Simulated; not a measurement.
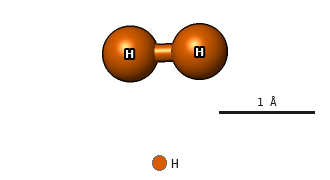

The input geometry (ball-and-stick view, seen at a tilt). Bond lengths as drawn: H–H 0.75 Å.

## Single-point calculation of H₂

System: H₂.
Method: RHF-CCSD(T), frozen core/def2-TZVPP.

The geometry comes from this level: PBE0-D4/def2-TZVP.

Input file:
```yaml
crystal:
  periodic: [false, false, false]
  atoms:
    - {symbol: H, position_ang: [1.482765, -0.779162, -0.588310]}
    - {symbol: H, position_ang: [1.097696, -0.350965, -1.062843]}
basis:
  gaussian: {orbitals: def2-TZVPP}
correlation: {method: ccsd_t}
```

Hardware: 2 CPU threads, shared host.

The program's output:
```
Functional definition: HF
  name "HF"
  cite "Fock, Z. Phys. 61, 126 (1930) doi:10.1007/BF01340294"
  parent pbe
  exchange = exact_x
  correlation = 0
145 factors; integrals over basis functions are off by at most 7.4e-4 eV
mean field evaluation 1: about -30.7501 eV, gradient 3.7e0 eV
mean field evaluation 2: about -30.7483 eV, gradient 3.6e0 eV
mean field evaluation 4: about -30.8278 eV, gradient 5.9e-2 eV
mean field evaluation 8: about -30.8277 eV, gradient 1.7e-7 eV
mean field -30.82769181 eV, -1.1328967783 hartree, gradient 4.3e-7 eV, S^2 0.000000; 0 other end points of the search recorded, 0 dependent functions left out
reference -30.82769181 eV, -1.1328967783 hartree; 1, 1 occupied and 27, 27 virtual orbitals, 145 factors
second order -0.86257796 eV of doubles, -0.00000000 eV of singles
cycle   1  -1.00723571 eV  change   -1.4e-1 eV  update   2.6e-2
cycle   2  -1.07197227 eV  change   -6.5e-2 eV  update   9.1e-3
cycle   3  -1.07317217 eV  change   -1.2e-3 eV  update   1.1e-3
cycle   4  -1.07312758 eV  change    4.5e-5 eV  update   1.4e-4
cycle   5  -1.07308153 eV  change    4.6e-5 eV  update   1.6e-5
cycle   6  -1.07308893 eV  change   -7.4e-6 eV  update   2.7e-6
cycle   7  -1.07308825 eV  change    6.8e-7 eV  update   4.2e-7
perturbative correction -0.00000000 eV, -0.0000000000 hartree
Total energy: -31.90078006 eV, -1.1723320441 hartree
```

Summary:

- outcome: converged
- total energy: −31.9008 eV
- mean-field energy: −30.8277 eV
- CCSD correlation: −1.0731 eV
- (T) correction: 0.0000 eV
- T1 diagnostic: 0.006
- SCF solution under orbital rotations: stable
- peak memory: 0.06 GiB

Run time: the CCSD(T)/def2-TZVPP run behind this (2 atoms in its input) took 0.1 s on 2 threads (processor not recorded). The program was a development build.
